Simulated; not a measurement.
## Bands by layer and vacuum level of the (100) face of CsCl-type YZn (slab Y4Zn3)

Wanted: the bands by layer, the work function or ionisation potential, and valence spectra of the (100) face of CsCl-type YZn (slab Y4Zn3).

Program: an electronic-structure code. Level of theory: DFT, PBEsol, plane-wave PAW, default files, scalar-relativistic. Results are calculated unless marked as measured.

### Step 1. The structure

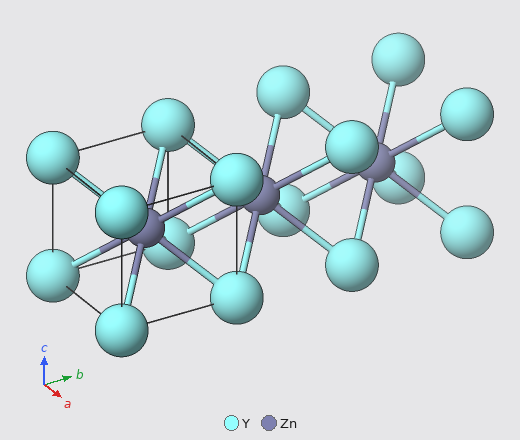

The starting structure, seen from a free direction (yttrium teal, zinc blue). 1×3×1 cells are drawn. Some periodic images of atoms are drawn too.

### Step 2. The crystal that the slab is cut from

The crystal itself, as given and without relaxation, is the reference for what the surface changes.

File input.yaml:

```yaml
crystal:
  lattice:
    - [3.56, 0.0, 0.0]
    - [0.0, 3.56, 0.0]
    - [0.0, 0.0, 3.56]
  atoms:
    - { symbol: "Y", position: [0.0, 0.0, 0.0] }
    - { symbol: Zn, position: [0.5, 0.5, 0.5] }
kpoints:
  mp_grid: { grid: [6, 6, 6] }
scf:
  occupations: { method: fermi_dirac, width: 0.05 }
  n_extra_bands: 4
hamiltonian:
  xc: pbesol
  pseudopotentials: { kind: paw }
output:
  forces: true
  stress: true
```

Command:

```console
$ dft run input.yaml --threads 4 --pin off --max-ram 8192MiB --backend cpu --events-out ev --progress --plain --runs-dir out
```

Numbers of over 12 decimals in the logs are rounded to 6 here.

The program printed:

```text
scf.n_extra_bands = 4 over 12 filled bands (N_el = 23.0): the run solves 16 bands
Engine: dft, aarch64-unknown-linux-gnu
Pseudopotentials: kind: paw
Pseudopotential: Y, paw, valence charge 11, recommended cutoff 420 eV (normal), Y.paw
Pseudopotential: Zn, paw, valence charge 12, recommended cutoff 420 eV (normal), Zn.paw
Functional definition: PBEsol
  exchange = pbesol_x
  correlation = pbesol_c
Crystal: 2 atoms, lattice volume = 45.118 Å³
Basis set: ecut = 420 eV, 895 PW (Γ), exchange–correlation on 48×48×48 points (8 copies of the dense FFT grid, shifted against one another)
Bands: 16, of which v1, the nominal top of the filled ones, is band 12 counted from 1 (11 counted from 0)
Symmetry: 48 space group operations
Space group: Pm-3m (ITA 221), of the structure as read, at distance tolerance 3.6e-5 Å
k-points: 20 of 216
Non-local potential: Y, projectors of the file, l = 0: 3, l = 1: 2, l = 2: 2, l = 3: 1
Non-local potential: Zn, projectors of the file, l = 0: 2, l = 1: 2, l = 2: 3, l = 3: 1
PAW form: soft (Blöchl's): semilocal exchange-correlation on the pseudo side does not see the compensation charge
PAW frozen core: Y, regenerated for the run's functional, and the local potential with it (the file was generated under x = pbe(κ = 0.804, μ = 0.219515), c = pbe(β = 0.066725))
PAW frozen core: Zn, regenerated for the run's functional, and the local potential with it (the file was generated under x = pbe(κ = 0.804, μ = 0.219515), c = pbe(β = 0.066725))
PAW one-centre angular grid: Y, 590 points (default); XC on 64 Gauss nodes
PAW one-centre angular grid: Zn, 590 points (default); XC on 64 Gauss nodes
Initial density: superposition of atomic densities (neutral atoms: chi_scale 0, normalization atom), corrected by the library's trained network
Initial wavefunctions: pseudopotential atomic-orbital guess
Functional: x = pbesol(κ = 0.804, μ = 0.123457), c = pbesol(β = 0.046)
SCF iter   1: F=—  HF=-7076.711023 eV  |F-HF|=—  |Δ(HF+E_count)|=         —  Δρ=4.12e-3  dr2=5.21e-3  ethr=1.77e-3  ⟨swp⟩=5.7  Hψ=1538  notcnv=0
preconditioner: auto → none  [metal: Δε(μ)=0.086 eV  Ē_g=13.000 eV  σ=0.050 eV  W_gap=0.38  n_scr=6 (ndim 8)  ℏωp=25.3 eV  f_vac=0.000  D(μ)=1.96/eV (n_scr^D=18)  sad-step TF]
SCF iter   2: F=—  HF=-7076.709321 eV  |F-HF|=—  |Δ(HF+E_count)|=   1.70e-3  Δρ=1.66e-3  dr2=7.27e-4  ethr=2.26e-5  ⟨swp⟩=2.0  Hψ=650  notcnv=0
SCF iter   3: F=—  HF=-7076.709040 eV  |F-HF|=—  |Δ(HF+E_count)|=   2.81e-4  Δρ=8.71e-4  dr2=2.20e-4  ethr=3.16e-6  ⟨swp⟩=2.0  Hψ=422  notcnv=0
SCF iter   4: F=—  HF=-7076.709032 eV  |F-HF|=—  |Δ(HF+E_count)|=   8.85e-6  Δρ=3.81e-4  dr2=5.67e-5  ethr=9.55e-7  ⟨swp⟩=1.2  Hψ=358  notcnv=0
SCF iter   5: F=—  HF=-7076.709048 eV  |F-HF|=—  |Δ(HF+E_count)|=   1.68e-5  Δρ=9.25e-5  dr2=2.27e-6  ethr=2.47e-7  ⟨swp⟩=2.4  Hψ=441  notcnv=0
SCF iter   6: F=—  HF=-7076.709049 eV  |F-HF|=—  |Δ(HF+E_count)|=   4.53e-7  Δρ=1.93e-5  dr2=1.16e-7  ethr=9.89e-9  ⟨swp⟩=2.1  Hψ=515  notcnv=0
SCF iter   7: F=-7076.709049 eV  HF=-7076.709049 eV  |F-HF|=1.04e-8  |Δ(HF+E_count)|=   1.67e-8  Δρ=6.02e-6  dr2=1.22e-8  ethr=4.35e-10  ⟨swp⟩=3.9  Hψ=980  notcnv=0
SCF 1 converged in 7 iterations: F = -7076.709049 eV  dr2 = 1.22e-8
  greatest PAW one-centre occupation: 0.993 electrons in one spin orbital (limit 2), on the Y atom at site 0 (counted from 0), in its partial waves of l = 0
SCF converged after 7 iterations
Free energy (F): -7076.709049 eV
Harris-Foulkes:  -7076.709049 eV  (|F-HF|=1.04e-8)
Internal energy: -7076.692798 eV  (E = F + TS)
E sigma→0 (E₀):  -7076.700923 eV
Entropy (-TS):   -0.016251 eV (-8.125 meV/atom)
Fermi energy:    10.390209 eV
--- Per-component energies (eV) ---
  E_band       = -63.500580
  E_kinetic    = 436.349474
  E_local      = -2250.502263  (includes V_loc(G=0)·N_el)
  E_nonlocal   = 661.202678
  E_hartree    = 891.901937
  E_xc         = -308.437191
  E_vxc        = -251.918848  (∫ρ·V_xc dr)
  E_paw        = -4559.357488  (= ΣΔE_a)
  E_vpaw       = -442.438350  (= ΣTr[D̂ρ^β])
  E_aug_tail   = -0.000378  (compensation charges beyond the density's cutoff)
  E_ewald      = -1948.795695
  E_core_change = 0.946128  (= ΣΔE_core)
  E_smearing   = -0.016251  (= −TS)
  E_closure    = -0.000000  (closes the sum)
  Σ components = -7076.709049   (vs F -7076.709049, Δ=0.00e0)
--- Forces (eV/Å), atoms counted from 1 ---
  atom   1  Y     -0.00000000     0.00000000    -0.00000000
  atom   2  Zn     0.00000000    -0.00000000     0.00000000
  max |Σ_I F_I| component: 1.95e-29 eV/Å
--- Stress (GPa, compression-positive) ---
       -2.010035       0.000000       0.000000
        0.000000      -2.010035       0.000000
        0.000000       0.000000      -2.010035
  P = ⅓ Tr σ = -2.0100 GPa (-20.100 kbar)
```

Wall time 0.36 s (4 threads of Arm Neoverse V2, shared host); peak memory 0.38 GiB; 0.94 s of CPU time.

Numbers from this step:

```yaml
free_energy: -7076.7090 eV
energy_at_zero_smearing: -7076.7009 eV
smearing_term_ts: 0.01625 eV
fermi_energy: 10.39 eV
symmetry_operations: 48
pressure: -2.010 GPa
```

At -2.0 GPa the cell is away from the equilibrium volume of this level: left free, it would shrink.

### Step 3. Relaxing the atoms

System of this step: Y4Zn3. The cell holds 7 atoms: 4 Y and 3 Zn. Cell: a = 3.560 Å, b = 3.560 Å, c = 23.680 Å, α = 90.0°, β = 90.0°, γ = 90.0°. It derives from YZn. How the cell was made: not stoichiometric; both faces alike. Regions: L1, 1 atom (1 Y); L2, 1 atom (1 Zn); L3, 1 atom (1 Y); mid, 1 atom (1 Zn); rest, 3 atoms (2 Y and 1 Zn). Vacuum lies along c.

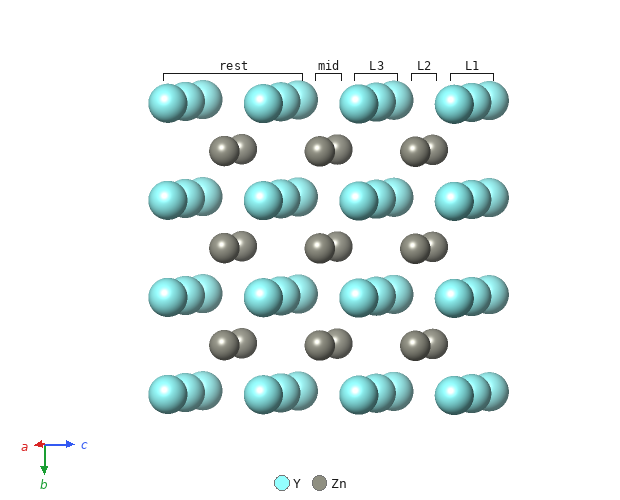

The cell of this step (yttrium light teal, zinc grey). 2×3×1 cells are drawn. Some periodic images of atoms are drawn too.

Levels and vacuum steps follow bond lengths, so the atoms are relaxed first. 3 atoms are held to stand for the bulk.

File input.yaml:

```yaml
crystal:
  lattice:
    - [3.56, 0.0, 0.0]
    - [0.0, 3.56, 0.0]
    - [0.0, 0.0, 23.68]
  atoms:
    - { symbol: "Y", position: [1.0, 1.0, 0.725506757] }
    - { symbol: Zn, position: [0.5, 0.5, 0.650337838] }
    - { symbol: "Y", position: [1.0, 1.0, 0.575168919] }
    - { symbol: Zn, position: [0.5, 0.5, 0.5] }
    - { symbol: "Y", position: [1.0, 1.0, 0.424831081] }
    - { symbol: Zn, position: [0.5, 0.5, 0.349662162] }
    - { symbol: "Y", position: [1.0, 1.0, 0.274493243] }
kpoints:
  mp_grid: { grid: [8, 8, 1] }
scf:
  occupations: { method: fermi_dirac, width: 0.05 }
  n_extra_bands: 8
hamiltonian:
  xc: pbesol
  pseudopotentials: { kind: paw }
output:
  forces: true
  write_potential: true
  volumetric_format: []
relax:
  f_tol: 0.03
  max_steps: 45
  constraints: [{ sites: [2, 3, 4] }]
```

The program printed:

```text
[...]
Crystal: 7 atoms, lattice volume = 300.111 Å³
Basis set: ecut = 420 eV, 5843 PW (Γ), exchange–correlation on 48×48×320 points (8 copies of the dense FFT grid, shifted against one another)
Bands: 48, of which v1, the nominal top of the filled ones, is band 40 counted from 1 (39 counted from 0)
Symmetry: 16 space group operations
[...]
k-points: 15 of 64
[...]
SCF iter   1: F=—  HF=-25023.421804 eV  |F-HF|=—  |Δ(HF+E_count)|=         —  Δρ=4.04e-3  dr2=7.21e-1  ethr=1.77e-3  ⟨swp⟩=8.3  Hψ=2781  notcnv=0  defer=1
[...]
SCF iter   7: F=-25023.384566 eV  HF=-25023.384580 eV  |F-HF|=1.36e-5  |Δ(HF+E_count)|=   1.71e-5  Δρ=7.82e-5  dr2=1.87e-5  ethr=2.81e-8  ⟨swp⟩=12.1  Hψ=7241  notcnv=0
SCF 1 converged in 7 iterations: F = -25023.384566 eV  dr2 = 1.87e-5
[...]
relax step   1: F+E_penalty+E_count = -25023.38456598 eV  Δ(F+E_penalty+E_count) = +0.000e0 eV  max|allowed force component| = 5.353e-1 eV/Å  Δτ_max = 0.0000 Å  (7 SCF iters, dr2 threshold 2.25e-5 eV, accepted)
[...]
iter 1 solved again at ethr=1.48e-3 eV; its pass at ethr=3.10e-3 eV (dr2=1.19e0 eV) is discarded
[...]
SCF iter   7: F=-25023.491657 eV  HF=-25023.491658 eV  |F-HF|=7.00e-7  |Δ(HF+E_count)|=   2.32e-6  Δρ=4.20e-5  dr2=1.73e-5  ethr=2.24e-8  ⟨swp⟩=10.5  Hψ=6513  notcnv=0
SCF 2 converged in 7 iterations: F = -25023.491657 eV  dr2 = 1.73e-5
relax step   2: F+E_penalty+E_count = -25023.49165708 eV  Δ(F+E_penalty+E_count) = -1.071e-1 eV  max|allowed force component| = 7.590e-2 eV/Å  Δτ_max = 0.1927 Å  (7 SCF iters, dr2 threshold 1.79e-5 eV, accepted)
SCF iter   1: F=—  HF=-25023.494459 eV  |F-HF|=—  |Δ(HF+E_count)|=         —  Δρ=8.27e-4  dr2=1.97e-2  ethr=2.02e-4  ⟨swp⟩=2.9  Hψ=1238  notcnv=0  defer=2
[...]
SCF iter   8: F=-25023.493661 eV  HF=-25023.493661 eV  |F-HF|=1.23e-7  |Δ(HF+E_count)|=   2.89e-8  Δρ=5.73e-6  dr2=9.12e-8  ethr=1.25e-10  ⟨swp⟩=9.6  Hψ=4935  notcnv=0
SCF 3 converged in 8 iterations: F = -25023.493661 eV  dr2 = 9.12e-8
relax step   3: F+E_penalty+E_count = -25023.49366078 eV  Δ(F+E_penalty+E_count) = -2.004e-3 eV  max|allowed force component| = 7.031e-3 eV/Å  Δτ_max = 0.0221 Å  (8 SCF iters, accepted)
NSCF: frozen V_eff on 15 k-points
the band table was solved once a step of the walk had ended and its energy, with any forces and stress, was formed, with the checks that follow a solve (3320 applications of the Hamiltonian). They found nothing against the state; the energy, forces and stress were not computed again (output.eigenvalues in the input reference)
WARN: The output density's exchange-correlation potential varies sharply where the density is thin. Do not read a vacuum level from v_tot or v_xc, or from such a field of the output density. On a cell that repeats whose density bears no net charge and no dipole along the vacuum's axis use v_es (v_loc + v_h of the components); under efield.dipole_correction with no amplitude use v_es + v_field, which holds any externa [...]
SCF converged after 8 iterations
Free energy (F): -25023.493661 eV
[...]
Internal energy: -25023.405315 eV  (E = F + TS)
E sigma→0 (E₀):  -25023.449488 eV
Entropy (-TS):   -0.088345 eV (-12.621 meV/atom)
Fermi energy:    4.473094 eV
[...]
--- Forces (eV/Å), atoms counted from 1 ---
  atom   1  Y     -0.00000000     0.00000000     0.00703054
  atom   2  Zn    -0.00000000     0.00000000     0.00158855
  atom   3  Y     -0.00000000    -0.00000000    -0.22281884
  atom   4  Zn    -0.00000000    -0.00000000     0.00000000
  atom   5  Y     -0.00000000    -0.00000000     0.22281884
  atom   6  Zn    -0.00000000     0.00000000    -0.00158855
  atom   7  Y     -0.00000000    -0.00000000    -0.00703054
  max |Σ_I F_I| component: 2.43e-17 eV/Å
--- Band table (eV; the first three rows and the last of 15) ---
  k-point 0: bands = [... 36 lower, 3.8199, 4.3278, 4.3646, 4.3905, 4.5180, 4.5509, 4.6365, 4.8185, ... 4 higher]
  k-point 1: bands = [... 36 lower, 3.8257, 4.2917, 4.3938, 4.4427, 4.5807, 4.6057, 4.7095, 4.9691, ... 4 higher]
  k-point 2: bands = [... 36 lower, 3.4403, 3.6697, 4.4491, 4.5496, 4.6699, 4.7792, 4.7961, 5.3221, ... 4 higher]
  k-point 14: bands = [... 36 lower, 2.7768, 2.9724, 2.9724, 3.8034, 3.8034, 4.7388, 5.4288, 5.4937, ... 4 higher]
--- Relaxed structure (3 steps of the walk, 3 accepted, 0 SCFs on fresh bases) ---
  F+E_penalty+E_count = -25023.49366078 eV   max|allowed force component| = 7.031e-3 eV/Å
  atoms:
    - { symbol: Y, position: [1.0, 1.0, 0.717098] }
    - { symbol: Zn, position: [0.5, 0.5, 0.650093] }
    - { symbol: Y, position: [1.0, 1.0, 0.575168919] }
    - { symbol: Zn, position: [0.5, 0.5, 0.500000] }
    - { symbol: Y, position: [1.0, 1.0, 0.424831] }
    - { symbol: Zn, position: [0.5, 0.5, 0.349907] }
    - { symbol: Y, position: [1.0, 1.0, 0.282902] }
```

Wall time 7.8 s (4 threads); peak memory 0.85 GiB.

Relaxation path:

```tsv
step	energy less that of the first step (eV)	largest force component (eV/Å)
1	0.0000	0.5353
2	-0.1071	0.0759
3	-0.1091	0.0070
```

Forces are held to the 16 operations that the run works with; a distortion that breaks them can't arise in this run.

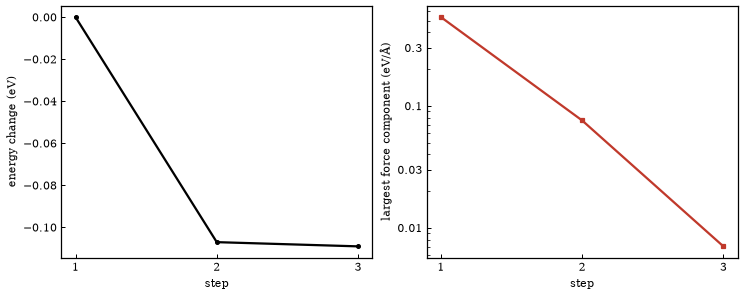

Energy and largest force along the relaxation.

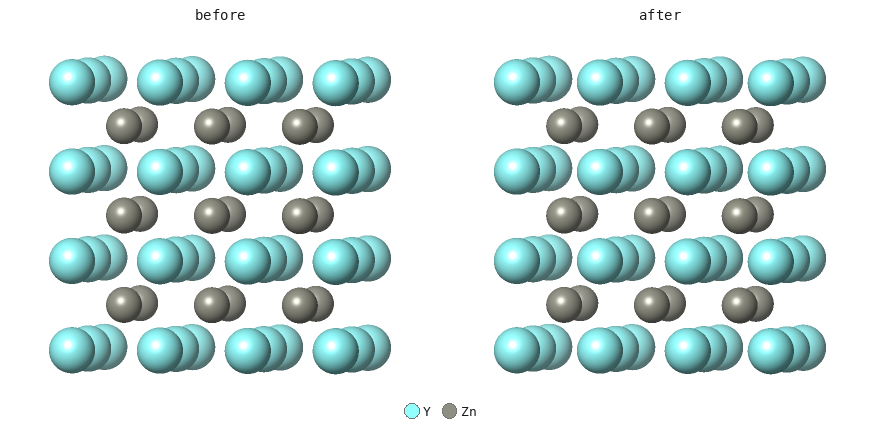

The structure before and after the relaxation, drawn at the same scale.

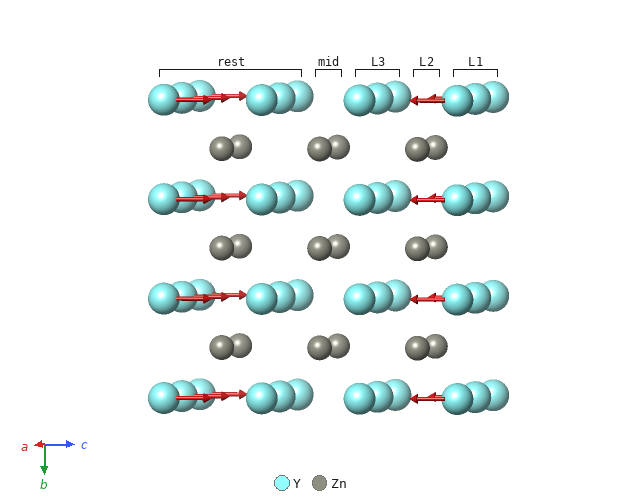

Displacements in the relaxation, exaggerated; the longest in the cell stands for 0.20 Å. 2×3×1 cells are drawn. Some periodic images of atoms are drawn too.

The atoms that moved most (Å):

```tsv
atom	dx	dy	dz	length
Y7	0.000	0.000	0.199	0.199
Y1	0.000	0.000	-0.199	0.199
Zn6	0.000	0.000	0.006	0.006
Zn2	0.000	0.000	-0.006	0.006
```

The relaxed structure:

```cif
data_structure
_symmetry_space_group_name_H-M 'P 1'
_symmetry_Int_Tables_number 1
_cell_length_a 3.5600
_cell_length_b 3.5600
_cell_length_c 23.6800
_cell_angle_alpha 90.000
_cell_angle_beta 90.000
_cell_angle_gamma 90.000
_cell_volume 300.11
loop_
_atom_site_label
_atom_site_type_symbol
_atom_site_fract_x
_atom_site_fract_y
_atom_site_fract_z
_atom_site_occupancy
Y1 Y 0.00000 0.00000 0.71710 1
Zn2 Zn 0.50000 0.50000 0.65009 1
Y3 Y 0.00000 0.00000 0.57517 1
Zn4 Zn 0.50000 0.50000 0.50000 1
Y5 Y 0.00000 0.00000 0.42483 1
Zn6 Zn 0.50000 0.50000 0.34991 1
Y7 Y 0.00000 0.00000 0.28290 1
```

Numbers from this step:

```yaml
free_energy: -25023.4937 eV
energy_at_zero_smearing: -25023.4495 eV
smearing_term_ts: 0.08835 eV
fermi_energy: 4.473 eV
symmetry_operations: 16
work_function_upper_face: 3.105 eV
work_function_lower_face: 3.105 eV
```

The relaxation ends 16 meV an atom lower, with a largest force component of 0.0070 eV/Å on the free atoms.

(Continued in part 2 of 3.)

[Logs are printed without paths, hosts, clocks, repeated set-up lines and the standing remarks that a program may print on its own settings, such as how far it seeks lower states.]

[Hosts, paths, dates, database ids (printed as entryN), source tags and the programs' standing remarks are cut or masked in the printed files.]

[Maps of the electrostatic potential energy from the program leave out the sawtooth potential of an applied field or a dipole correction, so their vacuum need not be flat; work functions include it.]
